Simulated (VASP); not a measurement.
# Si under biaxial strain in the (111) plane, part 2 of 2

Wanted: the response of Si to biaxial strain in the (111) plane, as a table, with a fit that predicts a row left out.

VASP 6.6.1, plane waves and PAW; the level of theory is named at each step.

So far. Step 5 (Band edges, r2SCAN with spin-orbit coupling): The run ends at a pressure of -2.88 GPa, with forces up to 0.0099 eV/Å.

**6. The whole series**

LASPH is off in runs at PBE and on in runs at TB-mBJ and r2SCAN.

The other members went through these steps as far as the tables show, with the same cutoff and, step by step, the same mesh; 35 runs are not shown. The session took 3.6 core hours (wall time by ranks) on a shared machine.

| in-plane strain (%) | strain along the normal (%) | in-plane stress, tension positive (GPa) | energy above the unstrained row (meV/atom) | gap on the mesh, PBE (eV) |
| --- | --- | --- | --- | --- |
| -2.000 | 0.883 | -4.515 | 11.251 | 0.440 |
| -1.500 | 0.657 | -3.330 | 6.285 | 0.492 |
| -1.000 | 0.433 | -2.187 | 2.779 | 0.539 |
| -0.500 | 0.213 | -1.079 | 0.695 | 0.581 |
| 0 | 0.000 | -0.006 | 0.000 | 0.618 |
| 0.500 | -0.201 | 1.031 | 0.654 | 0.589 |
| 1.000 | -0.401 | 2.036 | 2.619 | 0.562 |
| 1.500 | -0.596 | 3.002 | 5.856 | 0.535 |
| 2.000 | -0.790 | 3.930 | 10.327 | 0.508 |

Slopes at zero strain, from cubics through all rows: strain ratio -0.416, stress over strain 211 GPa.

Band edges at TB-mBJ with spin-orbit coupling, counted from the valence-band top at Γ, spin-orbit pairs averaged, with one row partly withheld:

| in-plane strain (%) | gap (eV) | conduction band at Γ (eV) | Δ or X valley along z (eV) | Δ or X valley along x (eV) | L valley along [111] (eV) | L valley along [-111] (eV) | second valence level below the top (eV) | third valence level below the top (eV) |
| --- | --- | --- | --- | --- | --- | --- | --- | --- |
| -2.000 | 1.090 | 2.792 | 1.089 | 1.089 | 2.442 | 2.029 | 0.030 | 0.322 |
| -1.500 | 1.147 | 2.902 | 1.147 | 1.147 | 2.366 | 2.059 | 0.029 | 0.240 |
| -1.000 | 1.199 | 3.004 | 1.198 | 1.198 | ? | 2.087 | 0.027 | 0.162 |
| -0.500 | 1.244 | 3.095 | 1.243 | 1.243 | 2.211 | 2.112 | 0.023 | 0.092 |
| 0 | 1.283 | 3.154 | 1.281 | 1.281 | 2.132 | 2.132 | 0.000 | 0.045 |
| 0.500 | 1.262 | 3.099 | 1.260 | 1.260 | 2.000 | 2.095 | 0.054 | 0.089 |
| 1.000 | 1.233 | 3.035 | 1.232 | 1.232 | 1.865 | 2.054 | 0.109 | 0.142 |
| 1.500 | 1.203 | 2.971 | 1.202 | 1.202 | 1.732 | 2.013 | 0.161 | 0.193 |
| 2.000 | 1.172 | 2.910 | 1.172 | 1.172 | 1.604 | 1.973 | 0.209 | 0.240 |

Conduction masses, in electron masses:

| in-plane strain (%) | L [111] mass, longitudinal | L [111] mass, transverse along [1-10] |
| --- | --- | --- |
| -2.000 | 1.974 | 0.154 |
| -1.500 | 1.918 | 0.152 |
| -1.000 | 1.904 | 0.151 |
| -0.500 | 1.863 | 0.149 |
| 0 | 1.812 | 0.148 |
| 0.500 | 1.789 | 0.147 |
| 1.000 | 1.803 | 0.146 |
| 1.500 | 1.756 | 0.144 |
| 2.000 | 1.744 | 0.143 |

Band edges at r2SCAN with spin-orbit coupling, counted from the valence-band top at Γ, spin-orbit pairs averaged:

| in-plane strain (%) | gap (eV) | conduction band at Γ (eV) | Δ or X valley along z (eV) | Δ or X valley along x (eV) | L valley along [111] (eV) | L valley along [-111] (eV) | second valence level below the top (eV) | third valence level below the top (eV) |
| --- | --- | --- | --- | --- | --- | --- | --- | --- |
| -2.000 | 0.598 | 2.344 | 0.596 | 0.596 | 2.128 | 1.692 | 0.030 | 0.325 |
| -1.500 | 0.656 | 2.455 | 0.656 | 0.656 | 2.044 | 1.721 | 0.029 | 0.242 |
| -1.000 | 0.708 | 2.558 | 0.708 | 0.708 | 1.960 | 1.747 | 0.028 | 0.164 |
| -0.500 | 0.754 | 2.650 | 0.753 | 0.753 | 1.875 | 1.770 | 0.023 | 0.093 |
| 0 | 0.793 | 2.710 | 0.792 | 0.792 | 1.790 | 1.790 | 0.000 | 0.046 |
| 0.500 | 0.771 | 2.656 | 0.770 | 0.770 | 1.650 | 1.751 | 0.054 | 0.090 |
| 1.000 | 0.742 | 2.592 | 0.741 | 0.741 | 1.509 | 1.708 | 0.110 | 0.143 |
| 1.500 | 0.710 | 2.529 | 0.710 | 0.710 | 1.371 | 1.665 | 0.162 | 0.195 |
| 2.000 | 0.678 | 2.469 | 0.678 | 0.678 | 1.237 | 1.624 | 0.210 | 0.242 |

Conduction masses, in electron masses:

| in-plane strain (%) | L [111] mass, longitudinal | L [111] mass, transverse along [1-10] |
| --- | --- | --- |
| -2.000 | 1.955 | 0.135 |
| -1.500 | 1.911 | 0.134 |
| -1.000 | 1.900 | 0.133 |
| -0.500 | 1.845 | 0.131 |
| 0 | 1.841 | 0.130 |
| 0.500 | 1.827 | 0.128 |
| 1.000 | 1.781 | 0.127 |
| 1.500 | 1.759 | 0.125 |
| 2.000 | 1.736 | 0.124 |

**7. A fit to the known rows**

The quantity to fit is the splitting of the L valleys ([111] less [-111]) at TB-mBJ with spin-orbit coupling: 0.413, 0.306, 0.099, 0.000, -0.096, -0.189, -0.280, -0.369 eV in the rows shown.

A least-squares parabola through the 8 rows shown, with d the strain along the axis less the strain across it, in %: E = 0.001918 d² + 0.1377 d − 5.30e-5 (eV), r.m.s. residual 1.9e-4 eV.

At d = 1.433 this predicts 0.2013 eV.

**8. The withheld row**

The calculation gives 0.2016 eV, so the prediction is 0.0003 eV too low.

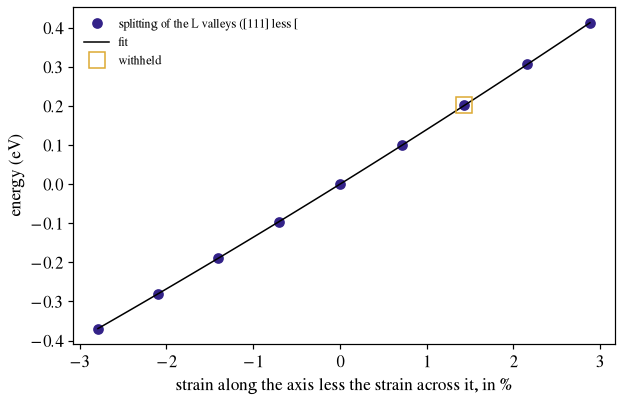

The rows, the fit and the withheld row.

The splitting is Ξu times 8/9 of d, with d as a fraction, so the linear term gives Ξu = 15.5 eV.

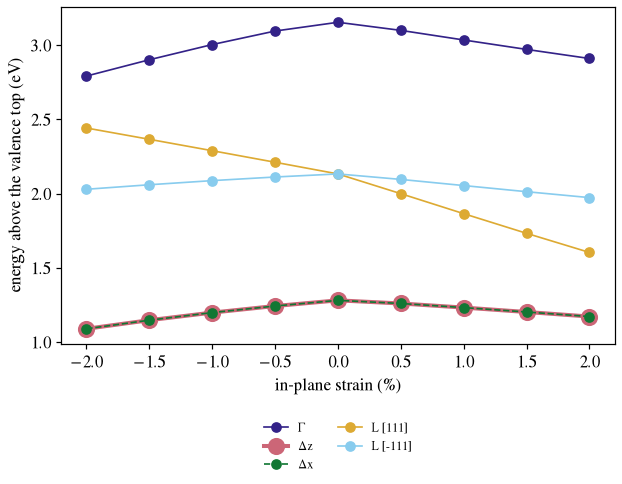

Conduction valleys at TB-mBJ with spin-orbit coupling.

**9. Results**

| Property | Result |
| --- | --- |
| ratio of normal to in-plane strain | -0.416 |
| biaxial modulus | 211 GPa |
| gap of the unstrained cell, TB-mBJ with spin-orbit coupling | 1.28 eV |
| gap of the unstrained cell, r2SCAN with spin-orbit coupling | 0.79 eV |
| shear deformation potential Ξu of the L valleys | 15.5 eV |
| error of the predicted row | -0.3 meV |

As a check, the curvature of the energy gives 212 GPa for the same modulus (energy per volume = M × strain²), 0 % from the slope of the stress. At TB-mBJ with spin-orbit coupling the lowest conduction valley is Δ or X throughout, and the gap runs between 1.09 and 1.28 eV. At r2SCAN with spin-orbit coupling the lowest conduction valley is Δ or X throughout, and the gap runs between 0.60 and 0.79 eV. Hole masses are left out throughout, since the top bands are degenerate or cross in many series; of conduction masses, those of the Γ, L and (for Si and Ge under (001) strain) Δ valleys are kept where they change by under an eighth between rows. A measured gap of unstrained Si is 1.1 eV (arxiv:1111.5263, band gap, quoted experimental value, temperature not given); the static gaps here belong to the lattice relaxed at PBE. TB-mBJ is a potential fitted for gaps; it has no energy functional, so its total energies and forces mean nothing, and its bands tend to come out too narrow. r2SCAN opens gaps somewhat over GGA but leaves them below measured values as a rule. Δ or X levels are the lowest on their line, refined by a parabola unless they lie at X; the gap is read from all points sampled and can differ from the lowest valley by some meV, or by tens of meV where strain moves the valence top off Γ. Temperature, zero-point motion and excitons are left out.

Measured cost of this study's runs, whether or not they are used above (VASP, Si, 2 atoms, cutoff 450 eV), on shared hosts:

| run | level | k-mesh | hardware | runs | wall time |
| --- | --- | --- | --- | --- | --- |
| cell relaxation | PBE | 10×10×10 | 8 MPI ranks of AMD EPYC 7R43 (Zen 3) | 2 | 4.6 to 8.6 s each |
| relaxation of atoms | PBE | 10×10×10 | 2 MPI ranks of AMD EPYC 7R43 (Zen 3) | 18 | 10 to 38 s each |
| SCF and bands | TB-mBJ, spin-orbit | 8×8×8 | 2 MPI ranks of AMD EPYC 7R43 (Zen 3) | 9 | 2.2 to 4.7 min each |
| SCF and bands | r2SCAN, spin-orbit | 8×8×8 | 2 MPI ranks of AMD EPYC 7R43 (Zen 3) | 9 | 4.3 to 7.5 min each |

[Hosts, paths, dates, database ids (printed as entryN), source tags and the programs' standing remarks are cut or masked in the printed files.]

[In band tables of VASP the shares of atoms and orbitals are scaled to a sum of 1 inside the atoms' spheres.]
